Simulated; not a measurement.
# Li2O (Fm-3m):Li_i (8-fold void), thermodynamic levels from a 81-atom cell

Wanted: the transition levels of a self-interstitial in Li2O (Fm-3m), from a cell of 81 host atoms with 1 Li put in.

Main program and level: unnamed code; place-levels on PBEsol runs: charge-transition levels and formation energies with image-charge correction and potential alignment at the atomic sites; PAW set soft_1.

### Step 1. Starting point

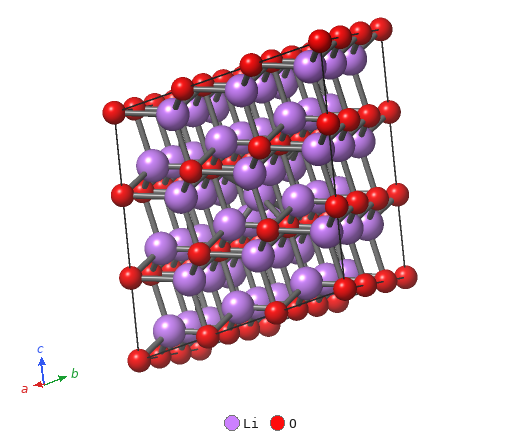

The cell as given, slightly off an axis (lithium purple, oxygen red). Some periodic images of atoms are drawn too.

The cell holds 82 atoms: 55 Li and 27 O. Cell: a = 9.712 Å, b = 9.712 Å, c = 9.712 Å, α = 60.0°, β = 60.0°, γ = 60.0°. It derives from Li2O (space group Fm-3m). Nearest the centre at fractional (0.167, 0.833, 0.833): Li82 at 0.00 Å, Li16 at 1.98 Å, Li53 at 1.98 Å, Li22 at 1.98 Å, Li26 at 1.98 Å, Li20 at 1.98 Å, Li79 at 1.98 Å, Li8 at 1.98 Å.

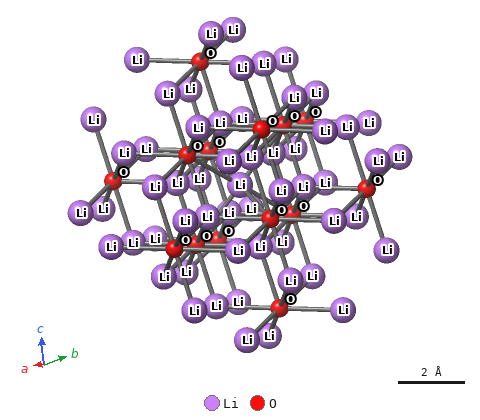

The atoms within 5 Å of the centre.

The host's dielectric constants go in as inputs: 2.94 for the electrons alone, 7.44 with the ions, from a response run on this crystal (DFPT, PBEsol) at that run's own cell.

The cell's shortest repeat is 9.7 Å.

### Step 2. What was run first

A transition level is the Fermi level at which two charge states cost the same, so each charge needs its own total energy, at its own relaxed structure.

Random displacements of about 0.05 Å break the site symmetry at the start, so that the relaxation can reach a distorted minimum if there is one. Forces are taken at one point at (¼, ¼, ¼). The cell holds 1 electron more than the neutral one, with a uniform background that keeps it neutral on the whole.

The sampling was tested on the host first: at the k-points planned (1x1x1 shifted 0.25 0.25 0.25) its energy lies 0.004 eV an atom from the dense-mesh value, under the bound of 0.02 eV set for this test; that bounds the host's error, not the defect's.

One of the inputs; charge, spin and start change from state to state.

Input file qm1.relax_smeared/input.yaml:

```yaml
crystal:
  lattice:
    - [0.0, 6.86718926, 6.86718926]
    - [6.86718926, 0.0, 6.86718926]
    - [6.86718926, 6.86718926, 0.0]
  atoms:
    - { symbol: Li, position: [0.25, 0.25, 0.25] }
    - { symbol: Li, position: [0.08333333, 0.08333333, 0.08333333] }
    - { symbol: O, position: [0.0, 0.0, 0.0] }
[... 4 atom lines left out ...]
    - { symbol: Li, position: [0.08333333, 0.08333333, 0.75] }
    - { symbol: O, position: [0.0, 0.0, 0.66666667] }
[... 3 atom lines left out ...]
    - { symbol: Li, position: [0.25, 0.58333333, 0.58333333] }
[... 2 atom lines left out ...]
    - { symbol: Li, position: [0.25, 0.58333333, 0.91666667] }
[... 3 atom lines left out ...]
    - { symbol: Li, position: [0.08333333, 0.75, 0.08333333] }
    - { symbol: O, position: [0.0, 0.66666667, 0.0] }
    - { symbol: Li, position: [0.25, 0.91666667, 0.58333333] }
[... 2 atom lines left out ...]
    - { symbol: Li, position: [0.25, 0.91666667, 0.91666667] }
    - { symbol: Li, position: [0.08333333, 0.75, 0.75] }
[... 9 atom lines left out ...]
    - { symbol: O, position: [0.33333333, 0.0, 0.66666667] }
[... 1 atom line left out ...]
    - { symbol: Li, position: [0.41666667, 0.41666667, 0.08333333] }
[... 1 atom line left out ...]
    - { symbol: Li, position: [0.58333333, 0.58333333, 0.58333333] }
[... 3 atom lines left out ...]
    - { symbol: Li, position: [0.41666667, 0.41666667, 0.75] }
[... 3 atom lines left out ...]
    - { symbol: O, position: [0.33333333, 0.66666667, 0.0] }
[... 1 atom line left out ...]
    - { symbol: Li, position: [0.41666667, 0.75, 0.41666667] }
[... 2 atom lines left out ...]
    - { symbol: Li, position: [0.41666667, 0.75, 0.75] }
    - { symbol: O, position: [0.33333333, 0.66666667, 0.66666667] }
[... 24 atom lines left out ...]
    - { symbol: Li, position: [0.91666667, 0.91666667, 0.91666667] }
[... 2 atom lines left out ...]
    - { symbol: Li, position: [0.166667, 0.833333, 0.833333] }
  host:
    repeats: [3, 3, 3]
    atoms:
      - { symbol: Li, position: [0.75, 0.75, 0.75] }
      - { symbol: Li, position: [0.25, 0.25, 0.25] }
      - { symbol: O, position: [0.0, 0.0, 0.0] }
total_charge: -1
basis:
  ecutwfc: 420
  xc_grid: 2
hamiltonian:
  xc: pbesol
  pseudopotentials: { kind: paw, paw: { folder: soft_1 }, xc_functional: pbe }
kpoints:
  mp_grid: { grid: [1, 1, 1], shift: [0.25, 0.25, 0.25] }
scf:
  occupations: { method: fermi_dirac, width: 0.01 }
  max_iter: 60
output:
  forces: true
  charged_corrections:
    epsilon: 2.94
    static_epsilon: 7.44
    defect_position: [0.166667, 0.833333, 0.833333]
relax:
  f_tol: 0.02
  max_steps: 80
  random_displacement: { amplitude: 0.05, seed: 909 }
checkpoint:
  write: "../qm1.relax_smeared.run"
  compress: false
  write_wavefunctions: true
  write_every: 100000
```

Run with:

```
$ dft run input.yaml --threads 4 --pin off --max-ram 7536MiB --backend cpu --events-out ev --progress --plain --runs-dir out
```

The relaxed structure is kept and the sampling changed to a 2×2×2 shifted mesh.

The run of this state that the levels use, under PBEsol:

Input file qm1.point/input.yaml:

```yaml
crystal:
  checkpoint: "../qm1.relax_smeared.run"
  host: checkpoint
total_charge: -1
basis:
  ecutwfc: 420
  xc_grid: 2
hamiltonian:
  xc: pbesol
  pseudopotentials: { kind: paw, paw: { folder: soft_1 }, xc_functional: pbe }
kpoints:
  mp_grid: { grid: [2, 2, 2], shift: [0.5, 0.5, 0.5] }
scf:
  occupations: { method: fermi_dirac, width: 0.01 }
  max_iter: 60
output:
  forces: true
  eigenvalues: true
  charged_corrections:
    epsilon: 2.94
    static_epsilon: 7.44
    defect_position: [0.166667, 0.833333, 0.833333]
  eigenstates: { localisation: true }
  populations: true
  band_densities: [{ bands: [v1, v1] }, { bands: [c1, c1] }]
  write_density: true
  write_potential: true
  volumetric_format: npy
checkpoint:
  read: "../qm1.relax_smeared.run"
  write: "../qm1.point.run"
  compress: false
  write_wavefunctions: false
  write_every: 100000
```

Relaxations under PBEsol at one point at (¼, ¼, ¼); times on 4 threads of Arm Neoverse V2, shared host:

```csv
charge,moment (μB),occupations,outcome,steps,largest displacement against the far atoms (Å),time
−1,0,fixed,not converged,-,-,19 s
−1,0,fermi-dirac,converged,17,0.15,98 s
0,1,fixed,converged,12,0.14,3.1 min
+1,0,fixed,converged,5,0.14,33 s
−1,2,fixed,converged,9,0.15,2.4 min
```

Single points under PBEsol at a 2×2×2 shifted mesh; times on 4 threads of Arm Neoverse V2, shared host:

```csv
charge,moment (μB),occupations,outcome,time
−1,0,fermi-dirac,converged,60 s
0,1,fermi-dirac,converged,2.2 min
+1,0,fermi-dirac,converged,56 s
−1,2,fermi-dirac,converged,2.2 min
```

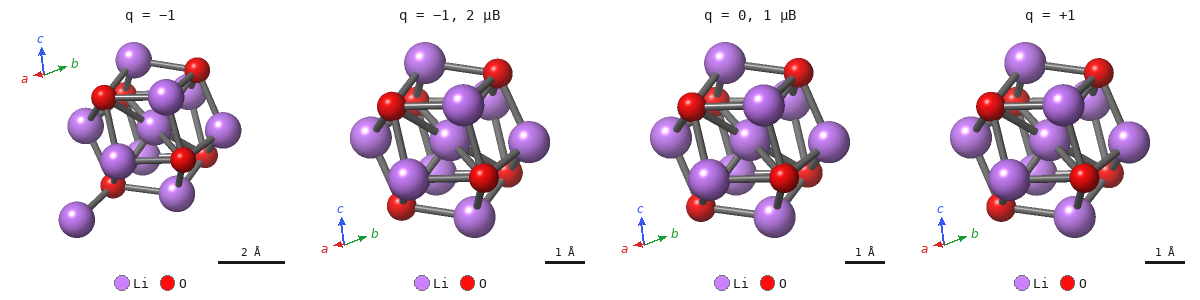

The structures near the centre after relaxation with PBEsol, by charge.

Distances (Å) from Li82 to the nearest atoms after relaxation with PBEsol:

```csv
charge,moment (μB),1.,2.,3.,4.,5.,6.
−1,0,Li 2.12,Li 2.12,Li 2.13,Li 2.13,Li 2.13,Li 2.13
−1,2,Li 2.12,Li 2.12,Li 2.12,Li 2.12,Li 2.13,Li 2.13
0,1,Li 2.12,Li 2.12,Li 2.12,Li 2.12,Li 2.12,Li 2.12
+1,0,Li 2.12,Li 2.12,Li 2.12,Li 2.12,Li 2.12,Li 2.12
```

### Step 3. place-levels, PBEsol

A charged cell interacts with its images and the background, and its potential has another zero than the host's. place-levels removes the first by a point-charge model, screened by the static dielectric constant since the ions have relaxed around the charge, and the second by comparing potentials at atoms far from the defect.

The host is a run of the defect-free crystal in the same cutoffs, grids and k-points, so that basis and sampling errors cancel in part in the differences. The host is run in a cell of 3 atoms on a matching mesh. Its band edges are searched through the zone by a band path, so the gap is smaller than, or equal to, that on the mesh. Chemical potentials are energies per atom of Li (bcc), run with the same functional and cutoff.

Input file levels.point.yaml:

```yaml
host:
  run: host.point.run
states: [qm1.point.run, q0_M1.point.run, qp1.point.run, qm1_M2.point.run]
geometry_from:
  qm1.point.run: qm1.relax_smeared.run
  q0_M1.point.run: q0_M1.relax.run
  qp1.point.run: qp1.relax.run
  qm1_M2.point.run: qm1_M2.relax.run
  host.point.run: host.relax.run
chemical_potentials:
  Li:
    energy: -202.997011
    dataset: <sha256 of the dataset>
epsilon: 2.94
static_epsilon: 7.44
vertical:
  - { from: qm1.point.run, to: qm1.point_neutral.run }
  - { from: qp1.point.run, to: qp1.point_neutral.run }
  - { from: qm1_M2.point.run, to: qm1_M2.point_neutral.run }
```

Run with:

```
$ dft place-levels levels.point.yaml -- --threads 4 --pin off --max-ram 7536MiB
```

Numbers of over 12 decimals in the logs are rounded to 6 here.

Output:

```text
[... repeated set-up lines and file paths are left out, and long positions are rounded to six places ...]
(+1/0) 4.915 eV above the valence edge, in the conduction band
(0/-1) 5.060 eV above the valence edge (+5.421 eV without the band-filling correction), in the conduction band
formation energy of charge +1: -1.418 eV with the Fermi level at the valence edge
formation energy of charge 0: +3.497 eV with the Fermi level at the valence edge
formation energy of charge -1: +8.557 eV with the Fermi level at the valence edge
vertical -1 to 0: no energy, since no alignment is typed
  the change from vertical[0].from (qm1.point.run) to vertical[0].to (qm1.point_neutral.run): by its potential at epsilon 2.94 it is spread over the cell along a vector, with an rms radius of about 6.6 Å (3.8 3.8 3.8 Å across the planes of the cell's [...]
vertical +1 to 0: no energy, since no alignment is typed
  the change from vertical[1].from (qp1.point.run) to vertical[1].to (qp1.point_neutral.run): by its potential at epsilon 2.94 it is spread over the cell along a vector, with an rms radius of about 6.6 Å (3.8 3.8 3.8 Å across the planes of the cell's [...]
vertical -1 to 0: no energy, since no alignment is typed
  the change from vertical[2].from (qm1_M2.point.run) to vertical[2].to (qm1_M2.point_neutral.run): by its potential at epsilon 2.94 it is spread over the cell along a vector, with an rms radius of about 6.0 Å (3.3 3.2 3.8 Å across the planes of the cell's [...]
  edges by pbesol, gap 4.880 eV; the host is sampled to repeats of 19.42 Å
  the defect's cells are sampled to repeats of 19.42 Å, like sampling
  charge +1: -26394.2589 eV with its correction of +0.394 eV, at epsilon 7.44, aligned at sites: +0.0712 eV, mean over 35 atomic sites at or beyond 4.86 Å from the defect at [0.1667, 0.8333, 0.8333], with +0.000000 for the charge's moments and without [...]
  charge 0: +0.000 eV for its dipole among its images, +0.000 omitted
  charge -1: -26378.0284 eV with its correction of +0.074 eV, at epsilon 7.44, aligned at sites: +0.2492 eV, mean over 35 atomic sites at or beyond 4.86 Å from the defect at [0.1667, 0.8333, 0.8333], with +0.000000 for the charge's moments and without [...]
  charge -1: states[3] (qm1_M2.point.run) stands 0.201 eV higher, with a moment of 2.00 μB against 0.00
  states[3] (qm1_M2.point.run): levels filled in part (TS 0.003 eV): its energy is of no whole electron's
  of states[2] (qp1.point.run): how wide its charge is, is not read beside other atoms or cores, and a band state would take no correction. [...]
  of states[1] (q0_M1.point.run): its displacements don't fall off away from the defect: farther atoms stand 0.02 Å off the host's places. [...]
  of states[0] (qm1.point.run): it parts from the run at its places by a charge that spreads by about 3.8 Å along one vector (1.4 Å or more is wide), by its potential at epsilon 2.94, taken for that of held ions (one typed too small widens it), where the cell [...]
  of states[3] (qm1_M2.point.run): it parts from the run at its places by a charge that spreads by about 3.8 Å along one vector (1.4 Å or more is wide), by its potential at epsilon 2.94, taken for that of held ions (one typed too small widens it), where the [...]
  of vertical[0].from (qm1.point.run): its displacements don't fall off away from the defect: farther atoms stand 0.019 Å off the host's places. [...]
  of vertical[0].to (qm1.point_neutral.run): its displacements don't fall off away from the defect: farther atoms stand 0.019 Å off the host's places. [...]
  of vertical[1].from (qp1.point.run): its displacements don't fall off away from the defect: farther atoms stand 0.011 Å off the host's places. [...]
  vertical[1].to (qp1.point_neutral.run): levels filled in part (TS 0.004 eV): its energy is of no whole electron's
  of vertical[1].to (qp1.point_neutral.run): its displacements don't fall off away from the defect: farther atoms stand 0.011 Å off the host's places. [...]
  vertical[2].from (qm1_M2.point.run): levels filled in part (TS 0.003 eV): its energy is of no whole electron's
  of vertical[2].from (qm1_M2.point.run): its displacements don't fall off away from the defect: farther atoms stand 0.019 Å off the host's places. [...]
  vertical[2].to (qm1_M2.point_neutral.run): levels filled in part (TS 0.003 eV): its energy is of no whole electron's
  of vertical[2].to (qm1_M2.point_neutral.run): its displacements don't fall off away from the defect: farther atoms stand 0.019 Å off the host's places. [...]
```

Run time: 0.44 s. Hardware: 4 threads of Arm Neoverse V2, shared host.

Under PBEsol the gap is 4.88 eV, (+1/0) 4.91 (outside the gap), (0/−1) 5.06 (outside the gap) (with band filling) eV.

Levels between the charges placed, in eV above the valence top:

```csv
,gap (eV),(+1/0),(0/−1)
PBEsol,4.88,4.91,5.06
```

Corrections by state:

```csv
charge,moment (μB),image terms and alignment (eV),band filling (eV),ε used,"over the lowest of its charge, as the program ranks them, band filling apart (eV)"
+1,0.0,0.394,-,7.44,0.000
0,1.0,0.000,-,-,0.000
−1,0.0,0.074,-0.361,7.44,0.000
−1,2.0,0.070,-,7.44,0.201
```

The charged structures listed were also run neutral, and place-levels reads from each pair, by the potential or the spins, how wide the charge is by which they differ; that can be the carrier of either run.

```csv
charge,rms radius (Å),spread where it is widest against the cell (Å),wide from (Å),reading
+1,6.6,3.83,1.37,wide
−1,6.6,3.83,1.37,wide
```

The neutral runs of these pairs need not share the spin of the lowest neutral state, and very wide values only mean spread over the cell.

From the program's caveats on the states, each cut to its opening words:

- charge +1: how wide its charge is, is not read beside other atoms or cores, and a band state would take no correction
- charge +1: its displacements don't fall off away from the defect: farther atoms stand 0.011 Å off the host's places
- charge 0 (1 μB): its displacements don't fall off away from the defect: farther atoms stand 0.02 Å off the host's places
- charge 0 (1 μB): its moments are held at its close (magnetization.spin_locking), by a field of 0.040 eV a Bohr magneton, and its energy and levels are of the state that this [...]
- charge −1, −1 (2 μB): it parts from the run at its places by a charge that spreads by about 3.8 Å along one vector (1.4 Å or more is wide), by its potential at epsilon 2.94, taken [...]
- charge −1: a band-filling correction moves a carrier to the host's band edge, which changes its energy by -0.361 eV
- charge −1: its alignment with the host at atomic sites is doubtful: the mean over the far sites moves by -0.1116 eV from their farther parts to their nearer, more than [...]
- charge −1: the host's ions (past the first shell or, of a walk that freed a part, those that it held) aren't shown at rest: they stand up to 0.047 Å off their sites, 1.40 [...]
- charge −1, −1 (2 μB): its displacements don't fall off away from the defect: farther atoms stand 0.019 Å off the host's places
- charge −1 (2 μB): its alignment with the host at atomic sites is doubtful: the mean over the far sites moves by -0.0733 eV from their farther parts to their nearer, more than [...]
- charge −1 (2 μB): the host's ions (past the first shell or, of a walk that freed a part, those that it held) aren't shown at rest: they stand up to 0.042 Å off their sites, 1.41 [...]
- charge −1 (2 μB): its moments are held at its close (magnetization.spin_locking), by a field of 0.172 eV a Bohr magneton, and its energy and levels are of the state that this [...]

The host's formation energy from the elements is -1.867 eV per atom; it sets how far the chemical potentials can move.

Limit set by the element alone; other compounds of these elements are not counted. Chemical potentials from the elements' reference states: Li 0.00 eV, O -5.60 eV. Formation energy by charge state (Li-rich; gap 4.88 eV):

```csv
charge,at valence top (eV),at conduction bottom (eV),correction included (eV)
+1,-1.42,3.46,0.39
0,3.50,3.50,0.00
−1,8.56,3.68,-0.29
```

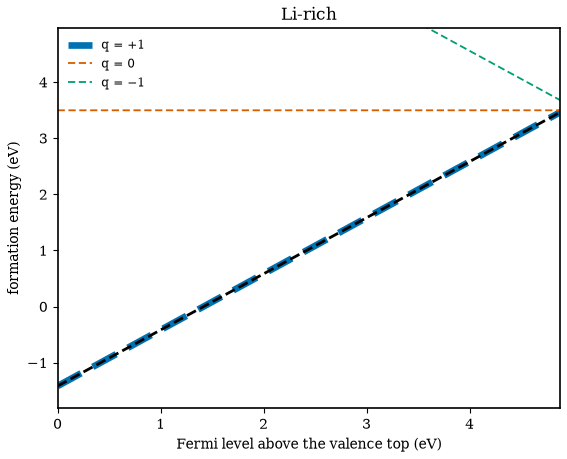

Formation energy against Fermi level; the thick line follows the lowest charge state.

(Continued in part 2 of 2.)

[Logs are printed without paths, hosts, clocks, repeated set-up lines and the standing remarks that a program may print on its own settings, such as how far it seeks lower states.]

[Hosts, paths, dates, database ids (printed as entryN), source tags and the programs' standing remarks are cut or masked in the printed files.]

[Where a table of states has a column of steps, it counts the stored structures, which are thinned; the runs took as many ionic steps or more.]

[A defect's name tells the site on which it was built; relaxed atoms can leave that site.]

[For some hosts the program warned that the k-mesh of the response run may be too coarse for force constants and the static dielectric constant; such warnings are not shown here.]
